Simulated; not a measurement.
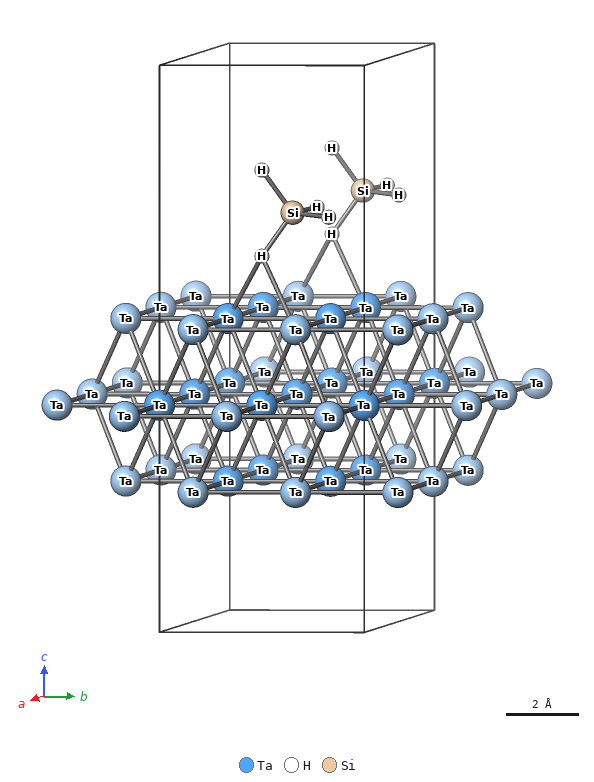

The input geometry (ball-and-stick view of the cell of the calculation, with the vacuum cut short, seen slightly off an axis; neighbours outside the cell are drawn fainter). An atom can appear more than once, as a periodic image.

## Run report: Ta₁₂SiH₄, geometry relaxation (part 1 of 3)

System: Ta₁₂SiH₄ (slab, 17 atoms in the cell).
Method: DFT PBE+D3(BJ), scalar-relativistic, plane waves, PAW, no spin polarisation.

The structure derives from an entry of the Crystallography Open Database. The input holds or restrains some coordinates. Forces given for the steps count only the free coordinates. It belongs to a series of runs on one base structure; here: 1 SiH4 a cell, flat, over a bridge Ta-Ta site.

**Output**
```
Engine: dft, x86_64-unknown-linux-gnu
Pseudopotentials: kind: paw
Pseudopotential: Ta, paw, valence charge 13, recommended cutoff 420 eV (normal), Ta.paw
Pseudopotential: H, paw, valence charge 1, recommended cutoff 420 eV (normal), H.paw
Pseudopotential: Si, paw, valence charge 4, recommended cutoff 420 eV (normal), Si.paw
Functional definition: PBE
  parameter kappa = 0.804
  parameter beta = 0.06672455060314922
  exchange = pbe_x(kappa = kappa, mu = beta*pi^2/3)
  correlation = pbe_c(beta = beta)
Crystal: 17 atoms, lattice volume = 764.691 Å³
Basis set: ecut = 420 eV, 14959 PW (Γ), exchange–correlation on 80×80×360 points (8 copies of the dense FFT grid, shifted against one another)
Bands: 99, of which v1, the nominal top of the filled ones, is band 82 counted from 1 (81 counted from 0)
Symmetry: 1 space group operations
Space group: P1 (ITA 1), of the structure as read, at distance tolerance 9.1e-5 Å
k-points: 10 of 16 (time reversal used)
Non-local potential: Ta, projectors of the file, l = 0: 3, l = 1: 2, l = 2: 2, l = 3: 1
Non-local potential: H, projectors of the file, l = 0: 2, l = 1: 1
Non-local potential: Si, projectors of the file, l = 0: 2, l = 1: 2, l = 2: 2
PAW form: soft (Blöchl's): semilocal exchange-correlation on the pseudo side does not see the compensation charge
PAW one-centre angular grid: Ta, 590 points (default); XC on 64 Gauss nodes
PAW one-centre angular grid: H, 110 points (default); XC on 64 Gauss nodes
PAW one-centre angular grid: Si, 110 points (default); XC on 64 Gauss nodes
Initial density: superposition of atomic densities (neutral atoms: chi_scale 0, normalization atom), corrected by the library's trained network
Initial wavefunctions: pseudopotential atomic-orbital guess
Functional: x = pbe(κ = 0.804, μ = 0.2195149727645171), c = pbe(β = 0.06672455060314922)
SCF iter   1: F=—  HF=-119882.739212 eV  |F-HF|=—  |Δ(HF+E_count)|=         —  Δρ=5.26e-3  dr2=3.99e0  ethr=1.77e-3  p=0.079 e·Å  D=1.87e-2 V/Å  ΔV_dip=-0.47 eV  dr2_dipole=1.35e0  V_vac-E_F(+/−)=4.25/4.72 eV  ⟨swp⟩=10.2  Hψ=4700  notcnv=0
efield: sawtooth ramp at fractional position 0.9761 (placed from the atoms, in the widest stretch of the axis that holds none; the zero of the levels goes with the place), width 0.0400; the density the first Hamiltonian is built on has a dipole p = 0.079 e·Å; the dipole correction subtracts the counter field D = 1.87e-2 V/Å, which shifts the + side's vacuum level by -0.47 eV against the − side's; the planar-averaged density in the ramp window peaks in size at 2.9e-5 e/Å³
preconditioner: auto → LDOS  [metal: Δε(μ)=0.015 eV  Ē_g=4.104 eV  σ=0.100 eV  W_gap=0.09  n_scr=116 (ndim 8)  ℏωp=11.1 eV  f_vac=0.578  D(μ)=18.28/eV (n_scr^D=108)  β→1.0]
SCF iter   2: F=—  HF=-119882.597073 eV  |F-HF|=—  |Δ(HF+E_count)|=   1.42e-1  Δρ=2.18e-3  dr2=5.33e-2  ethr=1.77e-3  p=0.152 e·Å  D=3.61e-2 V/Å  ΔV_dip=-0.90 eV  dr2_dipole=1.60e-4  V_vac-E_F(+/−)=3.84/4.74 eV  ⟨swp⟩=2.8  Hψ=1252  notcnv=0  defer=50
SCF iter   3: F=—  HF=-119882.598122 eV  |F-HF|=—  |Δ(HF+E_count)|=   1.05e-3  Δρ=8.30e-4  dr2=2.40e-2  ethr=3.25e-5  p=0.163 e·Å  D=3.85e-2 V/Å  ΔV_dip=-0.96 eV  dr2_dipole=4.45e-3  V_vac-E_F(+/−)=3.81/4.78 eV  ⟨swp⟩=2.8  Hψ=1734  notcnv=0  defer=68
SCF iter   4: F=—  HF=-119882.596767 eV  |F-HF|=—  |Δ(HF+E_count)|=   1.36e-3  Δρ=2.72e-4  dr2=1.53e-3  ethr=1.46e-5  p=0.167 e·Å  D=3.96e-2 V/Å  ΔV_dip=-0.99 eV  dr2_dipole=4.32e-4  V_vac-E_F(+/−)=3.78/4.77 eV  ⟨swp⟩=2.0  Hψ=1271  notcnv=0  defer=56
SCF iter   5: F=—  HF=-119882.596823 eV  |F-HF|=—  |Δ(HF+E_count)|=   5.55e-5  Δρ=1.03e-4  dr2=1.92e-4  ethr=9.33e-7  p=0.170 e·Å  D=4.02e-2 V/Å  ΔV_dip=-1.01 eV  dr2_dipole=3.99e-6  V_vac-E_F(+/−)=3.77/4.78 eV  ⟨swp⟩=2.1  Hψ=1271  notcnv=0  defer=56
SCF iter   6: F=-119882.596836 eV  HF=-119882.596852 eV  |F-HF|=1.65e-5  |Δ(HF+E_count)|=   2.92e-5  Δρ=4.19e-5  dr2=3.08e-5  ethr=2.44e-8  p=0.171 e·Å  D=4.05e-2 V/Å  ΔV_dip=-1.01 eV  dr2_dipole=2.80e-6  V_vac-E_F(+/−)=3.76/4.78 eV  ⟨swp⟩=30.9  Hψ=11306  notcnv=0
SCF 1 converged in 6 iterations: F = -119882.596836 eV  dr2 = 3.08e-5
  greatest PAW one-centre occupation: 1.000 electrons in one spin orbital (limit 2), on the Ta atom at site 1 (counted from 0), in its partial waves of l = 0
relax step   1: F+E_penalty+E_count = -119882.59683554 eV  Δ(F+E_penalty+E_count) = +0.000e0 eV  max|allowed force component| = 9.657e-1 eV/Å  Δτ_max = 0.0000 Å  (6 SCF iters, dr2 threshold 4.00e-5 eV, accepted)
Initial density: handed on by an earlier stage of this run
Initial wavefunctions: those handed on with the density
iter 1 solved again at ethr=3.20e-4 eV; its pass at ethr=3.10e-3 eV (dr2=5.25e-1 eV) is discarded
SCF iter   1: F=—  HF=-119882.798250 eV  |F-HF|=—  |Δ(HF+E_count)|=         —  Δρ=8.93e-3  dr2=5.31e-1  ethr=3.20e-4  p=0.171 e·Å  D=4.05e-2 V/Å  ΔV_dip=-1.01 eV  dr2_dipole=2.47e-2  V_vac-E_F(+/−)=3.76/4.77 eV  ⟨swp⟩=2.0  Hψ=3795  notcnv=0  defer=61
efield: sawtooth ramp at fractional position 0.9761 (handed on by an earlier solve), width 0.0400; the density the first Hamiltonian is built on has a dipole p = 0.171 e·Å; the dipole correction subtracts the counter field D = 4.05e-2 V/Å, which shifts the + side's vacuum level by -1.01 eV against the − side's; the planar-averaged density in the ramp window peaks in size at 4.2e-6 e/Å³
preconditioner: auto → LDOS  [metal: Δε(μ)=0.027 eV  Ē_g=4.133 eV  σ=0.100 eV  W_gap=0.15  n_scr=116 (ndim 8)  ℏωp=11.1 eV  f_vac=0.578  D(μ)=16.12/eV (n_scr^D=94)  β→1.0]
SCF iter   2: F=—  HF=-119882.721686 eV  |F-HF|=—  |Δ(HF+E_count)|=   7.66e-2  Δρ=2.41e-3  dr2=8.15e-2  ethr=3.20e-4  p=0.195 e·Å  D=4.63e-2 V/Å  ΔV_dip=-1.16 eV  dr2_dipole=3.60e-5  V_vac-E_F(+/−)=3.62/4.78 eV  ⟨swp⟩=2.6  Hψ=1516  notcnv=0  defer=61
SCF iter   3: F=—  HF=-119882.707680 eV  |F-HF|=—  |Δ(HF+E_count)|=   1.40e-2  Δρ=8.58e-4  dr2=1.57e-2  ethr=4.97e-5  p=0.190 e·Å  D=4.50e-2 V/Å  ΔV_dip=-1.13 eV  dr2_dipole=6.05e-6  V_vac-E_F(+/−)=3.65/4.78 eV  ⟨swp⟩=2.1  Hψ=1635  notcnv=0  defer=61
SCF iter   4: F=—  HF=-119882.704796 eV  |F-HF|=—  |Δ(HF+E_count)|=   2.88e-3  Δρ=2.14e-4  dr2=6.55e-4  ethr=9.57e-6  p=0.191 e·Å  D=4.51e-2 V/Å  ΔV_dip=-1.13 eV  dr2_dipole=1.73e-5  V_vac-E_F(+/−)=3.65/4.78 eV  ⟨swp⟩=2.1  Hψ=1517  notcnv=0  defer=61
SCF iter   5: F=—  HF=-119882.704779 eV  |F-HF|=—  |Δ(HF+E_count)|=   1.75e-5  Δρ=7.78e-5  dr2=1.00e-4  ethr=4.00e-7  p=0.191 e·Å  D=4.53e-2 V/Å  ΔV_dip=-1.13 eV  dr2_dipole=2.09e-6  V_vac-E_F(+/−)=3.65/4.78 eV  ⟨swp⟩=3.2  Hψ=1899  notcnv=0  defer=61
SCF iter   6: F=-119882.704796 eV  HF=-119882.704799 eV  |F-HF|=2.65e-6  |Δ(HF+E_count)|=   2.01e-5  Δρ=2.19e-5  dr2=7.51e-6  ethr=3.55e-8  p=0.192 e·Å  D=4.53e-2 V/Å  ΔV_dip=-1.14 eV  dr2_dipole=1.21e-8  V_vac-E_F(+/−)=3.65/4.78 eV  ⟨swp⟩=30.2  Hψ=10831  notcnv=0
SCF 2 converged in 6 iterations: F = -119882.704796 eV  dr2 = 7.51e-6
  greatest PAW one-centre occupation: 1.000 electrons in one spin orbital (limit 2), on the Ta atom at site 6 (counted from 0), in its partial waves of l = 0
relax step   2: F+E_penalty+E_count = -119882.70479604 eV  Δ(F+E_penalty+E_count) = -1.080e-1 eV  max|allowed force component| = 6.418e-1 eV/Å  Δτ_max = 0.1920 Å  (6 SCF iters, dr2 threshold 5.83e-5 eV, accepted)
[... from here on the SCF iterations and repeated set-up lines of each step are left out, up to the last step ...]
SCF 3 converged in 6 iterations: F = -119882.846664 eV  dr2 = 4.48e-6
relax step   3: F+E_penalty+E_count = -119882.84666355 eV  Δ(F+E_penalty+E_count) = -1.419e-1 eV  max|allowed force component| = 6.862e-1 eV/Å  Δτ_max = 0.1943 Å  (6 SCF iters, dr2 threshold 2.57e-5 eV, accepted)
SCF 4 converged in 5 iterations: F = -119883.061980 eV  dr2 = 3.33e-5
relax step   4: F+E_penalty+E_count = -119883.06197977 eV  Δ(F+E_penalty+E_count) = -2.153e-1 eV  max|allowed force component| = 5.760e-1 eV/Å  Δτ_max = 0.1949 Å  (5 SCF iters, dr2 threshold 1.00e-4 eV, accepted)
SCF 5 converged in 5 iterations: F = -119883.351805 eV  dr2 = 4.17e-5
relax step   5: F+E_penalty+E_count = -119883.35180474 eV  Δ(F+E_penalty+E_count) = -2.898e-1 eV  max|allowed force component| = 7.123e-1 eV/Å  Δτ_max = 0.1954 Å  (5 SCF iters, dr2 threshold 1.00e-4 eV, accepted)
SCF 6 converged in 5 iterations: F = -119883.719038 eV  dr2 = 7.60e-5
relax step   6: F+E_penalty+E_count = -119883.71903836 eV  Δ(F+E_penalty+E_count) = -3.672e-1 eV  max|allowed force component| = 9.708e-1 eV/Å  Δτ_max = 0.1903 Å  (5 SCF iters, dr2 threshold 1.00e-4 eV, accepted)
SCF 7 converged in 6 iterations: F = -119884.112844 eV  dr2 = 5.78e-6
relax step   7: F+E_penalty+E_count = -119884.11284356 eV  Δ(F+E_penalty+E_count) = -3.938e-1 eV  max|allowed force component| = 9.028e-1 eV/Å  Δτ_max = 0.1947 Å  (6 SCF iters, dr2 threshold 1.00e-4 eV, accepted)
SCF 8 converged in 5 iterations: F = -119884.449136 eV  dr2 = 5.23e-5
relax step   8: F+E_penalty+E_count = -119884.44913621 eV  Δ(F+E_penalty+E_count) = -3.363e-1 eV  max|allowed force component| = 4.131e-1 eV/Å  Δτ_max = 0.1948 Å  (5 SCF iters, dr2 threshold 1.00e-4 eV, accepted)
SCF 9 converged in 5 iterations: F = -119884.667038 eV  dr2 = 2.44e-5
relax step   9: F+E_penalty+E_count = -119884.66703794 eV  Δ(F+E_penalty+E_count) = -2.179e-1 eV  max|allowed force component| = 4.445e-1 eV/Å  Δτ_max = 0.2000 Å  (5 SCF iters, dr2 threshold 3.57e-5 eV, accepted)
SCF 10 converged in 5 iterations: F = -119884.798742 eV  dr2 = 1.19e-5
relax step  10: F+E_penalty+E_count = -119884.79874178 eV  Δ(F+E_penalty+E_count) = -1.317e-1 eV  max|allowed force component| = 3.599e-1 eV/Å  Δτ_max = 0.2000 Å  (5 SCF iters, dr2 threshold 4.14e-5 eV, accepted)
SCF 11 converged in 5 iterations: F = -119884.933876 eV  dr2 = 1.15e-5
relax step  11: F+E_penalty+E_count = -119884.93387553 eV  Δ(F+E_penalty+E_count) = -1.351e-1 eV  max|allowed force component| = 3.438e-1 eV/Å  Δτ_max = 0.1945 Å  (5 SCF iters, dr2 threshold 8.49e-5 eV, accepted)
SCF 12 converged in 5 iterations: F = -119885.037682 eV  dr2 = 1.49e-5
relax step  12: F+E_penalty+E_count = -119885.03768214 eV  Δ(F+E_penalty+E_count) = -1.038e-1 eV  max|allowed force component| = 2.781e-1 eV/Å  Δτ_max = 0.1913 Å  (5 SCF iters, dr2 threshold 7.75e-5 eV, accepted)
SCF 13 converged in 5 iterations: F = -119885.138734 eV  dr2 = 2.04e-5
relax step  13: F+E_penalty+E_count = -119885.13873364 eV  Δ(F+E_penalty+E_count) = -1.011e-1 eV  max|allowed force component| = 2.689e-1 eV/Å  Δτ_max = 0.2000 Å  (5 SCF iters, dr2 threshold 5.06e-5 eV, accepted)
SCF 14 converged in 5 iterations: F = -119885.224895 eV  dr2 = 1.42e-5
relax step  14: F+E_penalty+E_count = -119885.22489463 eV  Δ(F+E_penalty+E_count) = -8.616e-2 eV  max|allowed force component| = 2.389e-1 eV/Å  Δτ_max = 0.1919 Å  (5 SCF iters, dr2 threshold 4.73e-5 eV, accepted)
SCF 15 converged in 5 iterations: F = -119885.281210 eV  dr2 = 2.26e-5
relax step  15: F+E_penalty+E_count = -119885.28120964 eV  Δ(F+E_penalty+E_count) = -5.632e-2 eV  max|allowed force component| = 1.704e-1 eV/Å  Δτ_max = 0.1994 Å  (5 SCF iters, dr2 threshold 4.50e-5 eV, accepted)
SCF 16 converged in 6 iterations: F = -119885.309310 eV  dr2 = 8.60e-7
relax step  16: F+E_penalty+E_count = -119885.30931037 eV  Δ(F+E_penalty+E_count) = -2.810e-2 eV  max|allowed force component| = 9.012e-2 eV/Å  Δτ_max = 0.2000 Å  (6 SCF iters, dr2 threshold 1.48e-5 eV, accepted)
SCF 17 converged in 6 iterations: F = -119885.323209 eV  dr2 = 2.86e-7
relax step  17: F+E_penalty+E_count = -119885.32320915 eV  Δ(F+E_penalty+E_count) = -1.390e-2 eV  max|allowed force component| = 1.118e-1 eV/Å  Δτ_max = 0.1930 Å  (6 SCF iters, dr2 threshold 2.27e-6 eV, accepted)
SCF 18 converged in 6 iterations: F = -119885.358521 eV  dr2 = 4.73e-7
relax step  18: F+E_penalty+E_count = -119885.35852087 eV  Δ(F+E_penalty+E_count) = -3.531e-2 eV  max|allowed force component| = 2.405e-1 eV/Å  Δτ_max = 0.1937 Å  (6 SCF iters, dr2 threshold 3.50e-6 eV, accepted)
SCF 19 converged in 5 iterations: F = -119885.428863 eV  dr2 = 6.36e-6
relax step  19: F+E_penalty+E_count = -119885.42886331 eV  Δ(F+E_penalty+E_count) = -7.034e-2 eV  max|allowed force component| = 3.512e-1 eV/Å  Δτ_max = 0.1950 Å  (5 SCF iters, dr2 threshold 5.78e-5 eV, accepted)
SCF 20 converged in 5 iterations: F = -119885.518118 eV  dr2 = 7.42e-6
relax step  20: F+E_penalty+E_count = -119885.51811809 eV  Δ(F+E_penalty+E_count) = -8.925e-2 eV  max|allowed force component| = 2.682e-1 eV/Å  Δτ_max = 0.1959 Å  (5 SCF iters, dr2 threshold 1.00e-4 eV, accepted)
SCF 21 converged in 5 iterations: F = -119885.559875 eV  dr2 = 2.37e-5
relax step  21: F+E_penalty+E_count = -119885.55987482 eV  Δ(F+E_penalty+E_count) = -4.176e-2 eV  max|allowed force component| = 5.289e-1 eV/Å  Δτ_max = 0.1950 Å  (5 SCF iters, dr2 threshold 4.20e-5 eV, accepted)
SCF 22 converged in 5 iterations: F = -119885.606158 eV  dr2 = 1.93e-5
relax step  22: F+E_penalty+E_count = -119885.60615823 eV  Δ(F+E_penalty+E_count) = -4.628e-2 eV  max|allowed force component| = 2.273e-1 eV/Å  Δτ_max = 0.2000 Å  (5 SCF iters, dr2 threshold 1.00e-4 eV, accepted)
SCF 23 converged in 6 iterations: F = -119885.657770 eV  dr2 = 1.01e-6
relax step  23: F+E_penalty+E_count = -119885.65776966 eV  Δ(F+E_penalty+E_count) = -5.161e-2 eV  max|allowed force component| = 1.690e-1 eV/Å  Δτ_max = 0.1953 Å  (6 SCF iters, dr2 threshold 9.54e-6 eV, accepted)
SCF 24 converged in 6 iterations: F = -119885.711240 eV  dr2 = 6.33e-7
relax step  24: F+E_penalty+E_count = -119885.71123957 eV  Δ(F+E_penalty+E_count) = -5.347e-2 eV  max|allowed force component| = 1.683e-1 eV/Å  Δτ_max = 0.1954 Å  (6 SCF iters, dr2 threshold 5.28e-6 eV, accepted)
SCF 25 converged in 5 iterations: F = -119885.750721 eV  dr2 = 1.45e-5
relax step  25: F+E_penalty+E_count = -119885.75072078 eV  Δ(F+E_penalty+E_count) = -3.948e-2 eV  max|allowed force component| = 1.293e-1 eV/Å  Δτ_max = 0.1945 Å  (5 SCF iters, dr2 threshold 1.57e-5 eV, accepted)
SCF 26 converged in 5 iterations: F = -119885.770195 eV  dr2 = 8.39e-6
relax step  26: F+E_penalty+E_count = -119885.77019470 eV  Δ(F+E_penalty+E_count) = -1.947e-2 eV  max|allowed force component| = 5.775e-1 eV/Å  Δτ_max = 0.1948 Å  (5 SCF iters, dr2 threshold 9.88e-6 eV, accepted)
SCF 27 converged in 5 iterations: F = -119885.808288 eV  dr2 = 1.20e-5
relax step  27: F+E_penalty+E_count = -119885.80828798 eV  Δ(F+E_penalty+E_count) = -3.809e-2 eV  max|allowed force component| = 6.627e-1 eV/Å  Δτ_max = 0.1951 Å  (5 SCF iters, dr2 threshold 1.00e-4 eV, accepted)
SCF 28 converged in 6 iterations: F = -119885.906709 eV  dr2 = 2.09e-6
relax step  28: F+E_penalty+E_count = -119885.90670879 eV  Δ(F+E_penalty+E_count) = -9.842e-2 eV  max|allowed force component| = 3.813e-1 eV/Å  Δτ_max = 0.1950 Å  (6 SCF iters, dr2 threshold 1.00e-4 eV, accepted)
SCF 29 converged in 5 iterations: F = -119886.025588 eV  dr2 = 5.52e-6
relax step  29: F+E_penalty+E_count = -119886.02558792 eV  Δ(F+E_penalty+E_count) = -1.189e-1 eV  max|allowed force component| = 4.445e-1 eV/Å  Δτ_max = 0.1991 Å  (5 SCF iters, dr2 threshold 4.81e-5 eV, accepted)
SCF 30 converged in 5 iterations: F = -119886.145361 eV  dr2 = 9.81e-6
relax step  30: F+E_penalty+E_count = -119886.14536149 eV  Δ(F+E_penalty+E_count) = -1.198e-1 eV  max|allowed force component| = 3.095e-1 eV/Å  Δτ_max = 0.1974 Å  (5 SCF iters, dr2 threshold 6.54e-5 eV, accepted)
SCF 31 converged in 5 iterations: F = -119886.207779 eV  dr2 = 7.53e-6
relax step  31: F+E_penalty+E_count = -119886.20777948 eV  Δ(F+E_penalty+E_count) = -6.242e-2 eV  max|allowed force component| = 2.750e-1 eV/Å  Δτ_max = 0.1948 Å  (5 SCF iters, dr2 threshold 4.64e-5 eV, accepted)
SCF 32 converged in 6 iterations: F = -119886.213300 eV  dr2 = 2.86e-6
relax step  32: F+E_penalty+E_count = -119886.21329962 eV  Δ(F+E_penalty+E_count) = -5.520e-3 eV  max|allowed force component| = 3.494e-1 eV/Å  Δτ_max = 0.2000 Å  (6 SCF iters, dr2 threshold 3.67e-5 eV, accepted)
SCF 33 converged in 5 iterations: F = -119886.227494 eV  dr2 = 6.63e-6
relax step  33: F+E_penalty+E_count = -119886.22749425 eV  Δ(F+E_penalty+E_count) = -1.419e-2 eV  max|allowed force component| = 1.552e-1 eV/Å  Δτ_max = 0.2000 Å  (5 SCF iters, dr2 threshold 9.64e-5 eV, accepted)
SCF 34 converged in 5 iterations: F = -119886.247211 eV  dr2 = 4.46e-6
relax step  34: F+E_penalty+E_count = -119886.24721147 eV  Δ(F+E_penalty+E_count) = -1.972e-2 eV  max|allowed force component| = 2.101e-1 eV/Å  Δτ_max = 0.1678 Å  (5 SCF iters, dr2 threshold 4.75e-6 eV, accepted)
SCF 35 converged in 5 iterations: F = -119886.253059 eV  dr2 = 1.40e-6
relax step  35: F+E_penalty+E_count = -119886.25305930 eV  Δ(F+E_penalty+E_count) = -5.848e-3 eV  max|allowed force component| = 8.485e-2 eV/Å  Δτ_max = 0.0482 Å  (5 SCF iters, dr2 threshold 8.71e-6 eV, accepted)
SCF iter   1: F=—  HF=-119886.255196 eV  |F-HF|=—  |Δ(HF+E_count)|=         —  Δρ=1.04e-3  dr2=1.11e-2  ethr=4.08e-5  p=0.060 e·Å  D=1.43e-2 V/Å  ΔV_dip=-0.36 eV  dr2_dipole=1.02e-3  V_vac-E_F(+/−)=4.42/4.78 eV  ⟨swp⟩=3.0  Hψ=1745  notcnv=0  defer=81
efield: sawtooth ramp at fractional position 0.9761 (handed on by an earlier solve), width 0.0400; the density the first Hamiltonian is built on has a dipole p = 0.060 e·Å; the dipole correction subtracts the counter field D = 1.43e-2 V/Å, which shifts the + side's vacuum level by -0.36 eV against the − side's; the planar-averaged density in the ramp window peaks in size at 2.1e-6 e/Å³
preconditioner: auto → LDOS  [metal: Δε(μ)=0.029 eV  Ē_g=4.278 eV  σ=0.100 eV  W_gap=0.16  n_scr=116 (ndim 8)  ℏωp=11.1 eV  f_vac=0.605  D(μ)=14.26/eV (n_scr^D=76)  β→1.0]
SCF iter   2: F=—  HF=-119886.254204 eV  |F-HF|=—  |Δ(HF+E_count)|=   9.92e-4  Δρ=3.17e-4  dr2=1.76e-3  ethr=6.79e-6  p=0.056 e·Å  D=1.33e-2 V/Å  ΔV_dip=-0.33 eV  dr2_dipole=2.85e-5  V_vac-E_F(+/−)=4.45/4.78 eV  ⟨swp⟩=2.6  Hψ=1481  notcnv=0  defer=79
SCF iter   3: F=—  HF=-119886.253897 eV  |F-HF|=—  |Δ(HF+E_count)|=   3.07e-4  Δρ=9.12e-5  dr2=1.88e-4  ethr=1.07e-6  p=0.059 e·Å  D=1.40e-2 V/Å  ΔV_dip=-0.35 eV  dr2_dipole=1.92e-6  V_vac-E_F(+/−)=4.43/4.78 eV  ⟨swp⟩=3.0  Hψ=1727  notcnv=0  defer=79
SCF iter   4: F=—  HF=-119886.253866 eV  |F-HF|=—  |Δ(HF+E_count)|=   3.08e-5  Δρ=2.14e-5  dr2=6.98e-6  ethr=1.15e-7  p=0.059 e·Å  D=1.38e-2 V/Å  ΔV_dip=-0.35 eV  dr2_dipole=6.91e-7  V_vac-E_F(+/−)=4.43/4.78 eV  ⟨swp⟩=2.3  Hψ=1293  notcnv=0  defer=79
SCF iter   5: F=—  HF=-119886.253989 eV  |F-HF|=—  |Δ(HF+E_count)|=   1.23e-4  Δρ=6.76e-6  dr2=8.27e-7  ethr=4.26e-9  p=0.059 e·Å  D=1.39e-2 V/Å  ΔV_dip=-0.35 eV  dr2_dipole=3.25e-9  V_vac-E_F(+/−)=4.43/4.78 eV  ⟨swp⟩=2.8  Hψ=1640  notcnv=0  defer=79
SCF iter   6: F=-119886.253989 eV  HF=-119886.253989 eV  |F-HF|=5.87e-8  |Δ(HF+E_count)|=   5.34e-7  Δρ=2.14e-6  dr2=6.98e-8  ethr=6.10e-11  p=0.058 e·Å  D=1.38e-2 V/Å  ΔV_dip=-0.35 eV  dr2_dipole=6.33e-9  V_vac-E_F(+/−)=4.43/4.78 eV  ⟨swp⟩=22.0  Hψ=9179  notcnv=0
SCF 36 converged in 6 iterations: F = -119886.253989 eV  dr2 = 6.98e-8
relax step  36: F+E_penalty+E_count = -119886.25398947 eV  Δ(F+E_penalty+E_count) = -9.302e-4 eV  max|allowed force component| = 3.758e-2 eV/Å  Δτ_max = 0.0329 Å  (6 SCF iters, accepted)
```

Timing: the PBE+D3(BJ) relaxation behind this (17 atoms in its input) took 8.9 min of wall time on 4 threads of Intel Xeon Platinum 8488C (Sapphire Rapids), with a peak memory of 2 GiB. Launch command: `dft run input.yaml --threads 4 --pin off --max-ram 12288MiB --backend cpu --events-out ev --progress --plain --runs-dir out`. The host was shared, and the program was a development build.
